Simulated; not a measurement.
**SnTe: a listed cell, distorted in several ways**

How do energy, forces, pressure and gap of SnTe change under distortions along a subgroup's directions, distortions that keep the symmetry? Each case is one self-consistent run.

Computed with an electronic-structure code (DFT PBE, scalar-relativistic, plane waves, PAW, unless a step's input says otherwise).

## (1) The structure to begin with

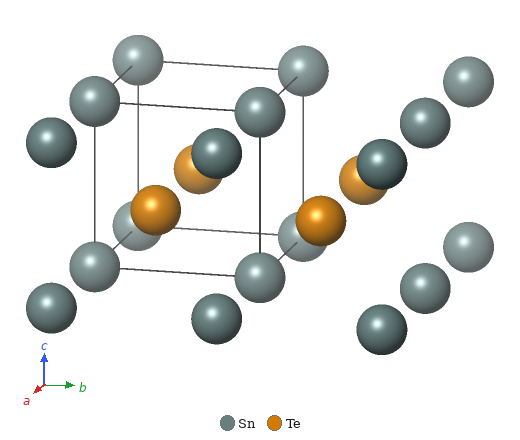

Start, viewed slightly off an axis; tin teal, tellurium orange. 2×2×1 cells are drawn. Atoms on the faces are drawn again on the opposite ones.

Structure file:

```
Sn Te
1.0
     3.90470    0.00000    0.00000
     0.00000    3.90470    0.00000
     0.00000    0.00000    3.90470
Sn Te
1 1
Direct
  0.00000 0.00000 0.00000
  0.50000 0.50000 0.50000
```

The structure comes from the Materials Project (structure only).

## (2) Strain and moves within the space group

What differs from the listed cell: strain xx, yy, zz, yz, xz, xy = +2.4, +2.4, +2.4, +0.0, +0.0, +0.0 %.

Contents of input.yaml:

```yaml
crystal:
  lattice:
    - [3.998490894, 0.0, 0.0]
    - [0.0, 3.998490894, 0.0]
    - [0.0, 0.0, 3.998490894]
  atoms:
    - { symbol: Sn, position: [0.0, 0.0, 0.0] }
    - { symbol: Te, position: [0.5, 0.5, 0.5] }
basis:
  ecutwfc: 420
kpoints:
  mp_grid: { grid: [12, 12, 12] }
hamiltonian:
  xc: pbe
scf:
  occupations: { method: gaussian, width: 0.1 }
output:
  forces: true
  stress: true
  eigenvalues: true
  populations: true
```

Command:

```
$ dft run input.yaml --threads 1 --pin off --max-ram 1331MiB --backend cpu --events-out ev --progress --plain --runs-dir out
```

The program printed, cut to the lines that bear on the results:

```text
Warning: RAYON_NUM_THREADS=1 ignored (pool sized by the plan → 1); use --threads N
[...]
Pseudopotentials: kind: paw
Pseudopotential: Sn, paw, valence charge 14, recommended cutoff 420 eV (normal), Sn.paw
Pseudopotential: Te, paw, valence charge 16, recommended cutoff 420 eV (normal), Te.paw
Functional definition: PBE
[...]
Crystal: 2 atoms, lattice volume = 63.928 Å³
Basis set: ecut = 420 eV, 1237 PW (Γ), exchange–correlation on 54×54×54 points (8 copies of the dense FFT grid, shifted against one another)
Bands: 19, of which v1, the nominal top of the filled ones, is band 15 counted from 1 (14 counted from 0)
Symmetry: 48 space group operations
Space group: Pm-3m (ITA 221), of the structure as read, at distance tolerance 4.0e-5 Å
k-points: 84 of 1728
[...]
SCF iter   1: F=—  HF=-13004.220553 eV  |F-HF|=—  |Δ(HF+E_count)|=         —  Δρ=9.66e-4  dr2=4.52e-4  ethr=1.77e-3  ⟨swp⟩=6.2  Hψ=8161  notcnv=0
[...]
SCF iter   6: F=-13004.219663 eV  HF=-13004.219663 eV  |F-HF|=3.73e-9  |Δ(HF+E_count)|=   8.01e-8  Δρ=3.47e-6  dr2=5.71e-9  ethr=3.33e-10  ⟨swp⟩=6.3  Hψ=7650  notcnv=0
[...]
SCF converged after 6 iterations
Free energy (F): -13004.219663 eV
[...]
E sigma→0 (E₀):  -13004.216458 eV
Entropy (-TS):   -0.006411 eV (-3.205 meV/atom)
Fermi energy:    8.869793 eV
[...]
--- Forces (eV/Å), atoms counted from 1 ---
  atom   1  Sn     0.00000000    -0.00000000    -0.00000000
  atom   2  Te     0.00000000     0.00000000     0.00000000
[...]
--- Stress (GPa, compression-positive) ---
       -2.881148       0.000000       0.000000
        0.000000      -2.881148       0.000000
        0.000000       0.000000      -2.881148
  P = ⅓ Tr σ = -2.8811 GPa (-28.811 kbar)
--- Band table (eV; the first three rows and the last of 84) ---
  k-point 0: bands = ["-27.5331", "-27.5331", "-27.5296", "-27.5296", "-27.5296", "-12.7956", "-12.7956", "-12.7652", "-12.7652", "-12.7652", "-2.9552", "3.3613", "7.3340", "7.3340", "7.3340", "12.6393", "12.6393", "13.7782", "13.7782"]
[...]
--- Löwdin populations: 2 sites ---
  site symbol       q [e]
     0     Sn     13.8203
     1     Te     16.1086
  spilling = 0.002370 (of n_electrons = 30.000000)
```

It took 2.4 s on 1 thread of an x86-64 CPU, shared host; peak memory 0.49 GiB.

Per atom:

```
atom  Löwdin electrons
 Sn1             13.82
 Te2             16.11
```

## (3) A distortion of lower symmetry

Against the listed cell: strain xx, yy, zz, yz, xz, xy = +1.8, +2.4, +8.1, -1.5, +0.0, +0.0 %; atoms moved by 0.06 Å root mean square, at most 0.06 Å.

Contents of input.yaml:

```yaml
crystal:
  lattice:
    - [3.975257929, 0.0, 0.0]
    - [0.0, 3.99646045, -0.057516231]
    - [0.0, -0.057516231, 4.220160713]
  atoms:
    - { symbol: Sn, position: [0.0153660973, 0.0, 0.0] }
    - { symbol: Te, position: [0.4846339027, 0.5, 0.5] }
basis:
  ecutwfc: 420
kpoints:
  mp_grid: { grid: [10, 10, 10] }
hamiltonian:
  xc: pbe
scf:
  occupations: { method: gaussian, width: 0.1 }
output:
  forces: true
  stress: true
  eigenvalues: true
```

Command:

```
$ dft run input.yaml --threads 1 --pin off --max-ram 1331MiB --backend cpu --events-out ev --progress --plain --runs-dir out
```

The program printed, cut to the lines that bear on the results:

```text
Warning: RAYON_NUM_THREADS=1 ignored (pool sized by the plan → 1); use --threads N
[...]
[... 4 set-up lines as earlier in the session ...]
[...]
Crystal: 2 atoms, lattice volume = 67.032 Å³
Basis set: ecut = 420 eV, 1319 PW (Γ), exchange–correlation on 54×54×60 points (8 copies of the dense FFT grid, shifted against one another)
Bands: 19, of which v1, the nominal top of the filled ones, is band 15 counted from 1 (14 counted from 0)
Symmetry: 2 space group operations
Space group: P2 (ITA 3), of the structure as read, at distance tolerance 4.1e-5 Å
k-points: 312 of 1000 (time reversal used)
[...]
SCF iter   1: F=—  HF=-13004.149329 eV  |F-HF|=—  |Δ(HF+E_count)|=         —  Δρ=1.26e-3  dr2=1.54e-3  ethr=1.77e-3  ⟨swp⟩=6.0  Hψ=29996  notcnv=0
[...]
SCF iter   7: F=-13004.148318 eV  HF=-13004.148318 eV  |F-HF|=1.43e-8  |Δ(HF+E_count)|=   5.24e-8  Δρ=3.73e-6  dr2=1.30e-8  ethr=3.33e-10  ⟨swp⟩=5.8  Hψ=25639  notcnv=0
[...]
SCF converged after 7 iterations
Free energy (F): -13004.148318 eV
[...]
E sigma→0 (E₀):  -13004.144816 eV
Entropy (-TS):   -0.007004 eV (-3.502 meV/atom)
Fermi energy:    8.224253 eV
[...]
--- Forces (eV/Å), atoms counted from 1 ---
  atom   1  Sn     0.13888773     0.00000000     0.00000000
  atom   2  Te    -0.13888772     0.00000000    -0.00000000
[...]
--- Stress (GPa, compression-positive) ---
       -3.338354       0.000000      -0.000000
        0.000000      -3.492277       0.115279
       -0.000000       0.115279      -5.113928
  P = ⅓ Tr σ = -3.9815 GPa (-39.815 kbar)
--- Band table (eV; the first three rows and the last of 312) ---
  k-point 0: bands = ["-28.1257", "-28.1231", "-28.1177", "-28.1151", "-28.1139", "-13.4606", "-13.4565", "-13.4342", "-13.4321", "-13.4274", "-3.3418", "2.5670", "6.2976", "7.0094", "7.0850", "11.8751", "12.1311", "12.6141", "13.0172"]
[...]
```

Run time: 14 s. Hardware: 1 thread of an x86-64 CPU, shared host; peak memory 0.78 GiB.

## (4) A distortion that keeps the symmetry

What differs from the listed cell: strain xx, yy, zz, yz, xz, xy = -2.3, -2.3, -2.3, +0.0, +0.0, +0.0 %.

Contents of input.yaml:

```yaml
crystal:
  lattice:
    - [3.813603349, 0.0, 0.0]
    - [0.0, 3.813603349, 0.0]
    - [0.0, 0.0, 3.813603349]
  atoms:
    - { symbol: Sn, position: [0.0, 0.0, 0.0] }
    - { symbol: Te, position: [0.5, 0.5, 0.5] }
basis:
  ecutwfc: 420
kpoints:
  mp_grid: { grid: [12, 12, 12] }
hamiltonian:
  xc: pbe
scf:
  occupations: { method: gaussian, width: 0.1 }
output:
  forces: true
  stress: true
  eigenvalues: true
```

Command:

```
$ dft run input.yaml --threads 1 --pin off --max-ram 1331MiB --backend cpu --events-out ev --progress --plain --runs-dir out
```

The program printed, cut to the lines that bear on the results:

```text
Warning: RAYON_NUM_THREADS=1 ignored (pool sized by the plan → 1); use --threads N
[...]
[... 4 set-up lines as earlier in the session ...]
[...]
Crystal: 2 atoms, lattice volume = 55.463 Å³
Basis set: ecut = 420 eV, 1045 PW (Γ), exchange–correlation on 54×54×54 points (8 copies of the dense FFT grid, shifted against one another)
Bands: 19, of which v1, the nominal top of the filled ones, is band 15 counted from 1 (14 counted from 0)
[... 1 set-up line as earlier in the session ...]
Space group: Pm-3m (ITA 221), of the structure as read, at distance tolerance 3.8e-5 Å
k-points: 84 of 1728
[...]
SCF iter   1: F=—  HF=-13004.236515 eV  |F-HF|=—  |Δ(HF+E_count)|=         —  Δρ=1.14e-3  dr2=3.97e-4  ethr=1.77e-3  ⟨swp⟩=6.0  Hψ=8033  notcnv=0
[...]
SCF iter   6: F=-13004.235507 eV  HF=-13004.235507 eV  |F-HF|=4.03e-9  |Δ(HF+E_count)|=   3.80e-8  Δρ=3.49e-6  dr2=5.63e-9  ethr=3.33e-10  ⟨swp⟩=6.0  Hψ=7344  notcnv=0
[...]
SCF converged after 6 iterations
Free energy (F): -13004.235507 eV
[...]
E sigma→0 (E₀):  -13004.232037 eV
Entropy (-TS):   -0.006940 eV (-3.470 meV/atom)
Fermi energy:    11.020864 eV
[...]
--- Forces (eV/Å), atoms counted from 1 ---
  atom   1  Sn     0.00000000    -0.00000000     0.00000000
  atom   2  Te     0.00000000     0.00000000     0.00000000
[...]
--- Stress (GPa, compression-positive) ---
        3.012951       0.000000       0.000000
       -0.000000       3.012951       0.000000
        0.000000       0.000000       3.012951
  P = ⅓ Tr σ = 3.0130 GPa (30.130 kbar)
--- Band table (eV; the first three rows and the last of 84) ---
  k-point 0: bands = ["-25.6679", "-25.6679", "-25.6614", "-25.6614", "-25.6614", "-10.6080", "-10.6080", "-10.5605", "-10.5605", "-10.5605", "-1.7911", "5.9289", "9.1228", "9.1228", "9.1228", "14.4573", "14.4573", "16.8489", "16.8489"]
[...]
```

Run time: 1.7 s. Hardware: 1 thread of an x86-64 CPU, shared host; peak memory 0.49 GiB.

## (5) Summary of results

```
step                                     case  energy (meV/atom)  pressure (GPa)  largest force (eV/Å)  gap on the mesh (eV)
   2  strain and moves within the space group               +0.0            -2.9                  0.00                  0.00
   3           a distortion of lower symmetry             +35.8*            -4.0                  0.14                  0.00
   4     a distortion that keeps the symmetry               -7.8             3.0                  0.00                  0.00
```

Energies are counted from step 2, with the smearing taken to zero; a star marks another k mesh, which blurs the difference by a few meV. A gap of 0.00 means a metal on the mesh.

In words: Among the distorted cells of the listed formula and level the largest force, 0.14 eV/Å, acts on Sn1 in step 3. The distorted cells of the listed formula and level are metallic on the mesh. Spin-orbit coupling is left out, which matters for the bands of Te.
